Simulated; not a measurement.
# F_i (void) (0) in a 72-atom cell of AlN (P6_3mc), part 2 of 2

One charge state (0) of a interstitial in AlN (P6_3mc), run in a cell of 72 host atoms with 1 F put in.

Plane-wave PAW DFT, r2SCAN; relaxation and single points of a defect supercell.

So far: Starting point; Relaxing the atoms, r2SCAN.

## (2) Relaxing the atoms, r2SCAN (continued)

Level of this step: plane-wave PAW DFT, r2SCAN; relaxation of all atoms of a defect supercell; PAW set soft_1.

Relaxation path:

```csv
step,energy less that of the first step (eV),largest force component (eV/Å)
1,0.0000,2.9050
2,-2.1022,1.7921
3,-2.9455,0.9790
4,-3.1614,0.3499
5,-3.1950,0.3480
6,-3.2281,0.1744
7,-3.2325,0.0921
8,-3.2347,0.0760
9,-3.2365,0.0300
10,-3.2370,0.0218
11,-3.2372,0.0088
```

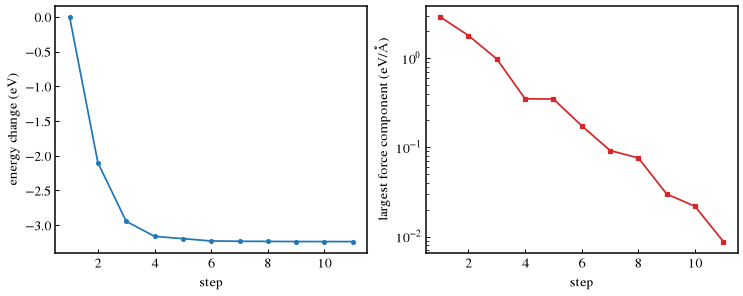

Energy and largest force along the relaxation.

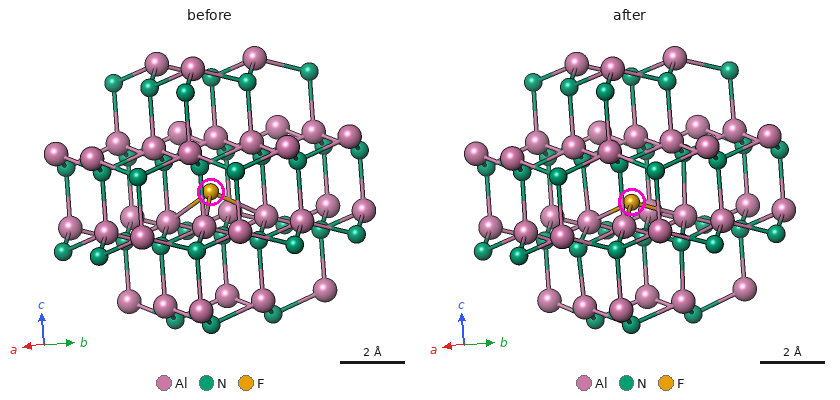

Before and after: the atoms that start within 5 Å of the centre. F73, which moves most, is ringed if it is among them.

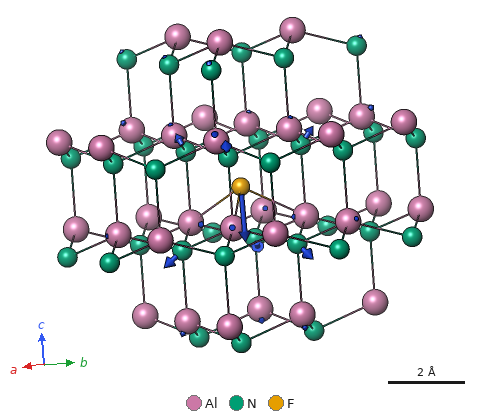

Displacements in the relaxation from the typed sites near the centre, exaggerated, the mean shift taken out; the longest in the cell stands for 0.34 Å.

The atoms that moved most (Å, from the sites as typed, ahead of the random displacement, the mean shift of all atoms taken out):

```csv
atom,dx,dy,dz,length
F73,-0.002,0.005,-0.344,0.344
N36,-0.091,-0.052,-0.079,0.131
N60,0.092,-0.051,-0.078,0.131
N68,0.009,0.102,-0.078,0.129
N43,-0.057,0.035,0.081,0.105
N67,0.053,0.034,0.084,0.105
N35,-0.004,-0.054,0.082,0.099
Al70,0.000,0.007,-0.044,0.045
```

The largest force component ends at 0.0088 eV/Å, within the tolerance of 0.02 eV/Å. The energy fell by 3.24 eV, counted from the randomly displaced start.

Neighbours of F73 at the end:

```csv
atom,distance (Å)
Al41,1.859
Al65,1.861
Al33,1.862
N68,2.280
N36,2.287
N60,2.290
N35,2.308
N43,2.310
N67,2.311
```

## (3) Single point on the relaxed structure

Defect states can disperse in a cell of this size, so the energy is taken again at a 2×2×2 shifted mesh, on the relaxed structure. This run also reports how far each state near the gap is spread, and the spin density at the nuclei.

The sampling is now a 2×2×2 shifted mesh.

Input file q0_M1.point/input.yaml:

```yaml
crystal:
  checkpoint: "../q0_M1.relax.run"
  host: checkpoint
basis:
  ecutwfc: 500
  xc_grid: 2
hamiltonian:
  xc: r2scan
  pseudopotentials: { kind: paw, paw: { folder: soft_1 } }
kpoints:
  mp_grid: { grid: [2, 2, 2], shift: [0.5, 0.5, 0.5] }
magnetization:
  spin_polarized: true
  initial_magnetization: 1
  spin_locking: { lock_magnetization: hard }
scf:
  occupations: { method: fermi_dirac, width: 0.01 }
  max_iter: 60
output:
  forces: true
  eigenvalues: true
  charged_corrections:
    epsilon: [4.49, 4.49, 4.72]
    static_epsilon: [8.15, 8.15, 9.65]
    defect_position: [0.666667, 0.666667, 0.345]
  eigenstates: { localisation: true }
  populations: true
  efg: {}
  band_densities: [{ bands: [v1, v1] }, { bands: [c1, c1] }]
  write_density: true
  write_potential: true
  volumetric_format: npy
  elf: true
checkpoint:
  read: "../q0_M1.relax.run"
  write: "../q0_M1.point.run"
  compress: false
  write_wavefunctions: false
  write_every: 100000
```

Launch:

```sh
$ dft run input.yaml --threads 4 --pin off --max-ram 7536MiB --backend cpu --events-out ev --progress --plain --runs-dir out
```

Numbers of over 12 decimals in the logs are rounded to 6 here.

Output:

```text
[...]
crystal.checkpoint: the structure is that of <dir>, a `relax` run, at its step 11: its result, under r2scan at a charge of 0 e; 73 atoms read, 0 with a starting moment; crystal.structure_sha256 for this input is
[...]
Crystal: 73 atoms, lattice volume = 748.907 Å³
Basis set: ecut = 500 eV, 18913 PW (Γ), exchange–correlation on 144×144×150 points (8 copies of the dense FFT grid, shifted against one another)
Bands: 221, of which v1, the nominal top of the filled ones, is band 148 counted from 1 (147 counted from 0)
Symmetry: 1 space group operations
[...]
k-points: 4 of 8 (time reversal used)
[...]
Stability of the state it starts from, as read at its close in the collinear treatment: not read, because the mixer in use, unlike msr1, does not test its closes by its own steps (another_mixer); its run was given moments
Starting moments: Σ|m| = 1 μB on 73 of 73 sites; this step starts from the density that it was given
[...]
SCF iter  14: F=-34230.812953 eV  HF=-34230.812953 eV  |F-HF|=3.71e-10  |Δ(HF+E_count)|=   1.73e-9  Δρ=4.03e-7 (↑3.63e-7 ↓4.03e-7)  dr2=2.75e-9  dr2_τ=4.48e-11  dr2_m=1.17e-10  M=1.000 μB ∫|m|=1.132 μB  ethr=2.91e-12  ⟨swp⟩=5.0  Hψ=6488  notcnv=0
SCF 1 converged in 14 iterations: F = -34230.812953 eV  dr2 = 2.75e-9
[...]
this state was not tested for a lower state beside it, because the mixer in use, unlike msr1, does not test its closes by its own steps (another_mixer; see scf.mixing.algorithm and scf.lower_state_search)
SCF converged after 14 iterations
Magnetization: 1.0000 μB (148.0000 up, 147.0000 down)
Absolute magnetization: 1.1344 μB (∫|ρ↑−ρ↓|, with the PAW one-centre terms)
[...]
Per-site moments (μB) at R_I (Å): [(-2.72806721831484e-6, 0.778084), (2.9811158410810822e-5, 0.775786), (0.00651106, 0.773925), [... 70 left out ...]
Free energy (F): -34230.812953 eV
[...]
Internal energy: -34230.808764 eV  (E = F + TS)
E sigma→0 (E₀):  -34230.810858 eV
Entropy (-TS):   -0.004188 eV (-0.057 meV/atom)
Fermi energy:    6.965519 (↑ 9.714449, ↓ 6.965519) eV
[...]
--- Forces (eV/Å), atoms counted from 1 ---
  atom   1  Al     0.03747628    -0.03612335    -0.01253971
  atom   2  Al    -0.03058475     0.01711556    -0.02622398
  [... 30 atoms left out ...]
  atom  33  Al    -0.00827116     0.05539694     0.04249340
  atom  34  Al     0.00251633     0.03693382    -0.03323198
  atom  35  N      0.04753629    -0.07715500     0.00771648
  [... 5 atoms left out ...]
  atom  41  Al     0.07503253    -0.04264009     0.05701533
  [... 1 atom left out ...]
  atom  43  N     -0.01783333     0.00471820     0.02873953
  [... 14 atoms left out ...]
  atom  58  Al    -0.04982380     0.05495872    -0.03399210
  [... 6 atoms left out ...]
  atom  65  Al     0.00588740    -0.01019319     0.08970602
  atom  66  Al    -0.00918405    -0.03154490    -0.03135446
  atom  67  N      0.07805226     0.00877656    -0.01258592
  [... 5 atoms left out ...]
  atom  73  F      0.00107603     0.01032019    -0.03252695
  max |Σ_I F_I| component: 6.05e-2 eV/Å
--- PAW observables at the nuclei: V_zz in 10²¹ V/m², potentials from the cell's mean, atoms counted from 1 ---
  [... 64 lines on atoms farther from the defect left out ...]
  atom  33  Al V_zz =    +1.392490   η = 0.2724   by run symmetry: allowed
            electrostatic potential = -1230.362348 V   contact ρ = 10107.319726 e/Å³   contact ρ_s (e/Å³): all electrons -0.087657, valence -0.090862
  atom  34  Al V_zz =    +0.725360   η = 0.3447   by run symmetry: allowed
[...]
atom  35  N  V_zz =    -1.449419   η = 0.9470   by run symmetry: allowed
[...]
atom  41  Al V_zz =    +1.238333   η = 0.6748   by run symmetry: allowed
[...]
atom  43  N  V_zz =    -1.707559   η = 0.6143   by run symmetry: allowed
[...]
atom  58  Al V_zz =    +0.726157   η = 0.1629   by run symmetry: allowed
[...]
atom  65  Al V_zz =    +1.267414   η = 0.3629   by run symmetry: allowed
[...]
atom  66  Al V_zz =    +0.741117   η = 0.4826   by run symmetry: allowed
[...]
atom  67  N  V_zz =    -1.630829   η = 0.6431   by run symmetry: allowed
[...]
atom  73  F  V_zz =    -1.826557   η = 0.2415   by run symmetry: allowed
[...]
--- Band table (eV; the first three rows and the last of 8) ---
[...]
[... further k-points left out ...]
--- Löwdin populations: 73 sites ---
  site symbol       q [e]    m [muB]
     0     Al      1.8597    -0.0016
     1     Al      1.8613    -0.0010
  [... 30 atoms left out ...]
    32     Al      1.8324    -0.0051
    33     Al      1.8635    -0.0061
    34      N      6.0226     0.1024
  [... 5 atoms left out ...]
    40     Al      1.8321    -0.0052
  [... 1 atom left out ...]
    42      N      6.0335     0.0744
  [... 14 atoms left out ...]
    57     Al      1.8640    -0.0061
  [... 6 atoms left out ...]
    64     Al      1.8320    -0.0056
    65     Al      1.8634    -0.0053
    66      N      6.0325     0.0758
  [... 5 atoms left out ...]
    72      F      7.4392     0.0611
  spilling = 0.008337 (of n_electrons = 295.000000)
--- Band densities, each state counted as filled ---
  window                                       electrons  max residual (eV)  cut levels
  bands: [v1, v1]                    1.000000 + 1.000000             1.8e-6           0
  bands: [c1, c1]                    1.000000 + 1.000000             1.2e-4           0
```

Wall time 3.7 min (4 threads of Arm Neoverse V2, shared host); peak memory 4.6 GiB.

Reading the cycles: dr2 is the Hartree energy of the density residual (eV), the measure of convergence; HF is the Harris–Foulkes estimate of the energy, which meets the free energy F at convergence.

Under r2SCAN at a 2×2×2 shifted mesh the largest force component on this structure is 0.09 eV/Å.

From eigenstates.tsv, first k-point; energies on the run's zero. The participation number counts the atoms that a state is spread over, of 73; bands count from 0.

```csv
spin,band,energy (eV),occupation,participation,largest share on,share
down,141,6.521,1.00,29.0,N44,0.08
down,142,6.589,1.00,34.6,N68,0.08
down,143,6.638,1.00,39.5,N43,0.05
down,144,6.708,1.00,39.3,N36,0.06
down,145,6.788,1.00,33.7,N36,0.08
down,146,6.843,1.00,16.6,N60,0.17
down,147,7.024,0.00,20.8,N68,0.11
down,148,12.986,0.00,69.2,Al57,0.02
down,149,13.033,0.00,67.3,Al69,0.02
down,150,13.146,0.00,70.0,N32,0.02
down,151,13.261,0.00,63.5,Al53,0.03
up,142,6.501,1.00,36.9,N60,0.06
up,143,6.580,1.00,37.7,N36,0.07
up,144,6.643,1.00,40.2,N12,0.05
up,145,6.703,1.00,29.9,N36,0.08
up,146,6.715,1.00,32.2,N60,0.09
up,147,6.832,1.00,32.4,N60,0.07
up,148,12.980,0.00,69.1,Al57,0.02
up,149,13.027,0.00,67.3,Al69,0.02
up,150,13.128,0.00,70.1,N32,0.02
up,151,13.250,0.00,63.5,Al53,0.03
up,152,13.283,0.00,64.8,Al26,0.03
```

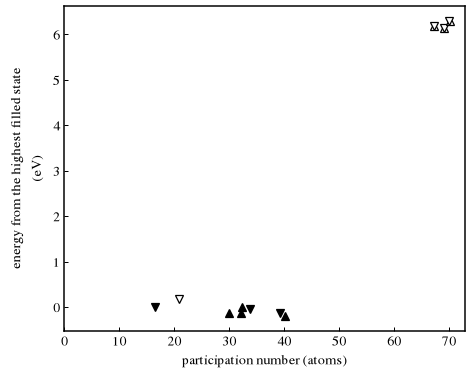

States next to the filling edge at the first k-point: energy against spread. Filled marks are occupied, open marks empty; triangles up and down are the spins.

Valence electrons by atom (Löwdin), nearest atoms first, with the excess over far atoms of the same element, which can also hold differences between inequivalent host sites (the log counts sites from 0):

```csv
atom,distance from the centre (Å),electrons,excess
F73,0.35,7.439,-
Al33,2.00,1.832,-0.029
Al65,2.00,1.832,-0.029
Al41,2.01,1.832,-0.029
N35,2.11,6.023,-0.043
N67,2.12,6.033,-0.033
N43,2.13,6.034,-0.032
Al58,2.38,1.864,0.003
```

The largest moments in the atoms' spheres: N68 0.10, N35 0.07, F73 0.06, N36 0.06, N60 0.06, N67 0.05 μB.

Contact couplings A = (2/3) μ0 ge μB gN μN ρs / (2S h), for each element's most abundant magnetic isotope:

```csv
atom,isotope,distance from the centre (Å),contact spin density (e/Å³),A (MHz)
F73,19F,0.35,0.0368,23.0
Al41,27Al,2.01,-0.0879,-15.2
Al33,27Al,2.00,-0.0877,-15.1
Al65,27Al,2.00,-0.0831,-14.4
Al49,27Al,3.74,-0.0531,-9.2
Al70,27Al,3.93,-0.0528,-9.1
Al34,27Al,2.38,-0.0428,-7.4
Al58,27Al,2.38,-0.0422,-7.3
Al9,27Al,3.73,-0.0406,-7.0
Al57,27Al,3.73,-0.0386,-6.7
```

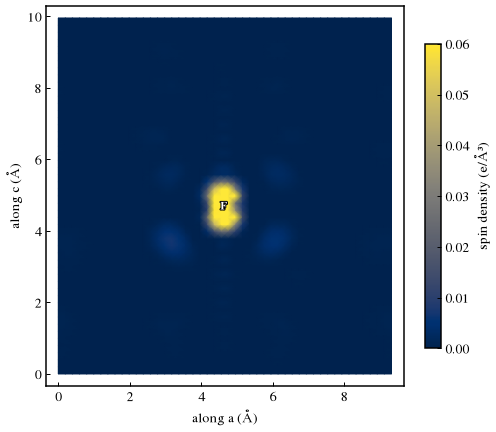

Spin density in the ac plane at fractional y = 0.667, through the centre, with atoms of F within 0.45 Å of it.

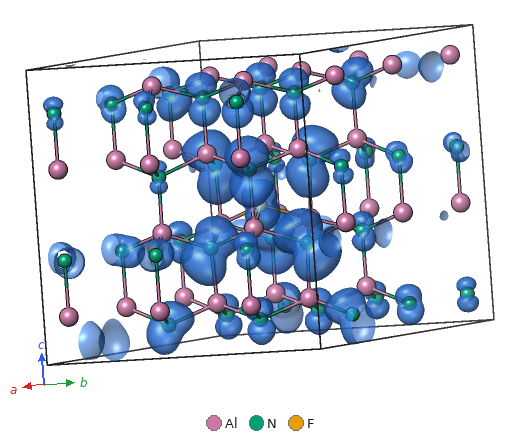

Surface of spin density = 0.0048 e/Å³, which holds about 70 % of the integral of its size. Bonds to atoms that aren't drawn are left out.

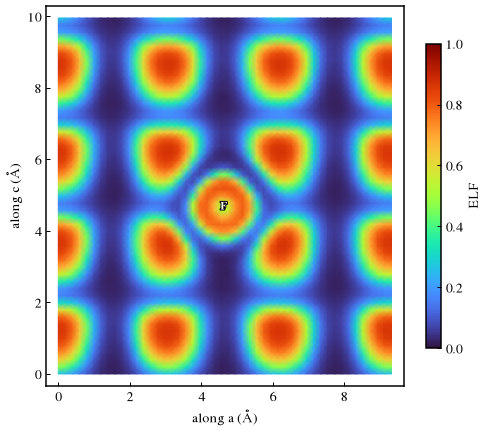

ELF in the ac plane at fractional y = 0.667, through the centre, with atoms of F within 0.45 Å of it. It is the smooth field of the valence electrons, not physical close to the nuclei.

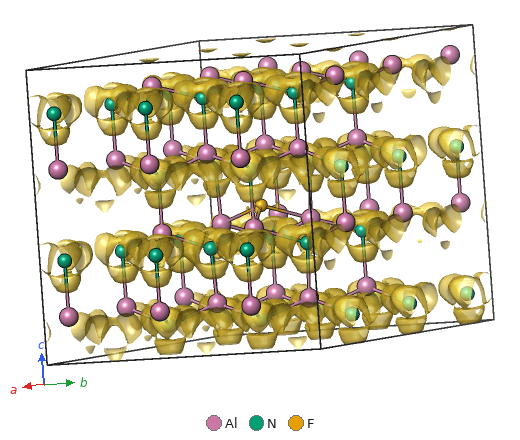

Surface of ELF = 0.82. Bonds to atoms that aren't drawn are left out.

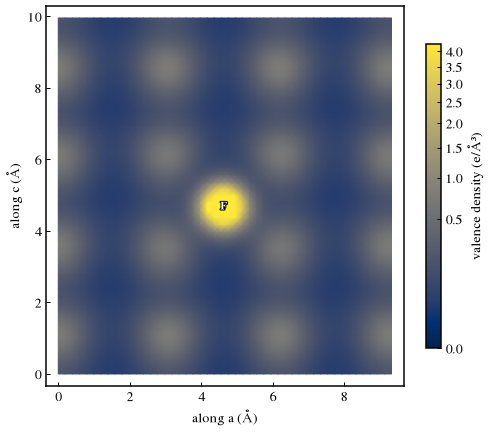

Valence density in the ac plane at fractional y = 0.667, through the centre, with atoms of F within 0.45 Å of it. It is the smooth field of the valence electrons, not physical close to the nuclei. The colour scale is stretched toward low values.

From the caveats of place-levels on the r2SCAN run of this state at a 2×2×2 shifted mesh, each cut to its opening words:

- charge 0 (1 μB): its displacements don't fall off away from the defect: farther atoms stand 0.018 Å off the host's places
- charge 0 (1 μB): flagged: stability check not made

## (4) What came out

- charge: 0
- total moment: 1.00 μB, locked in the input
- energy gained in the first finished relaxation of this state as set up: 3.24 eV, from the start as set up
- largest displacement from the places given at the start: 0.34 Å
- neighbours of F73: Al 1.86, Al 1.86, Al 1.86, N 2.28, N 2.29, N 2.29, N 2.31, N 2.31, N 2.31 Å
- states at the filling edge: filled in part
- largest moment in an atom's sphere: 0.10 μB on N68

What this shows: At charge 0 the cell relaxes by 3.24 eV from its start (a figure that depends in part on that start) in its first finished relaxation; after the last one (r2SCAN) atoms stand up to 0.34 Å from the places given at the start. place-levels (r2SCAN) holds charge 0 at 1 μB, and puts (0/−1) at 0.19 eV above the valence top, with a gap of 4.88 eV. The energy fell by 3.237 eV from the randomly displaced start; against the sites as typed, F73 ends farthest off, by 0.34 Å, once the mean shift is taken out. Under r2SCAN at a 2×2×2 shifted mesh, some levels at the filling edge are filled in part, under a smearing of 0.01 eV. Keep in mind: r2SCAN makes the gap too small and tends to spread out bound carriers.

[Logs are printed without paths, hosts, clocks, repeated set-up lines and the standing remarks that a program may print on its own settings, such as how far it seeks lower states.]

[Hosts, paths, dates, database ids (printed as entryN), source tags and the programs' standing remarks are cut or masked in the printed files.]

[A defect's name tells the site on which it was built; relaxed atoms can leave that site.]

[For some hosts the program warned that the k-mesh of the response run may be too coarse for force constants and the static dielectric constant; such warnings are not shown here.]
